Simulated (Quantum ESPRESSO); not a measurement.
# The Mo L₃ edge of SrMoO₃

SrMoO₃ (space group Pm3̄m, No. 221), a = 4.081 Å. The absorbing Mo atom has six O at 2.04 Å as nearest neighbours. Quantum ESPRESSO's XSpectra gave the spectrum, with PBEsol and dipole transitions into the empty bands. One of the 10 atoms of the repeated cell carries a core hole, and the excited electron sits in the lowest empty state. Each line is drawn as a Lorentzian of 0.89 eV half width that widens to 1.75 eV at 25 eV.

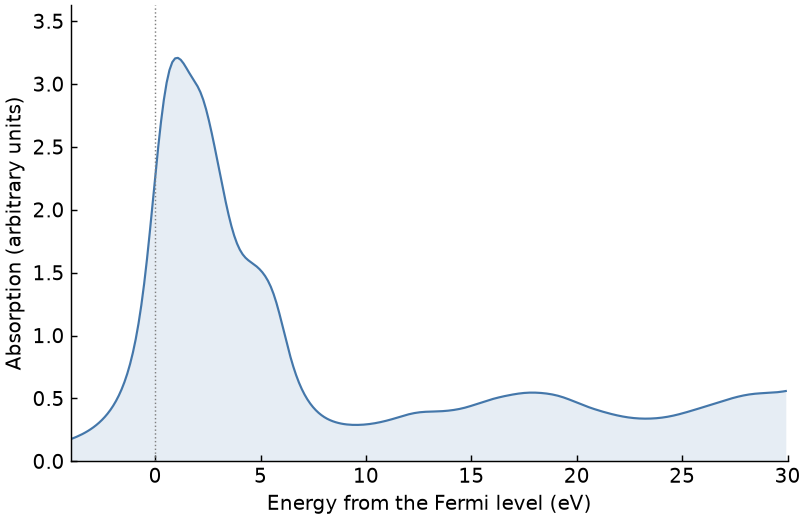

The curve peaks 1.0 eV above the Fermi level, with another at 17.9 eV (17 % of its height). Half of the greatest height is reached at −0.4 eV. Only the L₃ part is shown: the L₂ edge isn't added. Only 5.8 Å part a hole from its images, so a larger cell could change the shape somewhat. The cell comes from a calculation, not from diffraction.

Wall times of the underlying runs (PBEsol, SrMoO3, cutoff 51 Ry), all on 4 MPI ranks of Intel Xeon Platinum 8488C (Sapphire Rapids), shared host:

| program | run | atoms | k-mesh | core hole | wall time |
| --- | --- | --- | --- | --- | --- |
| Quantum ESPRESSO's pw.x | SCF | 5 | 7×7×7 | – | 25 s |
| Quantum ESPRESSO's pw.x | SCF | 10 | 6×6×6 | XCH | 53 s |
| Quantum ESPRESSO's xspectra.x | absorption spectrum | 10 | 6×6×6 | XCH | 7 min |

Each time is that of one step. Some steps read the files of earlier runs, which need not all be listed here.

[This study's Quantum ESPRESSO runs used version 7.5.]
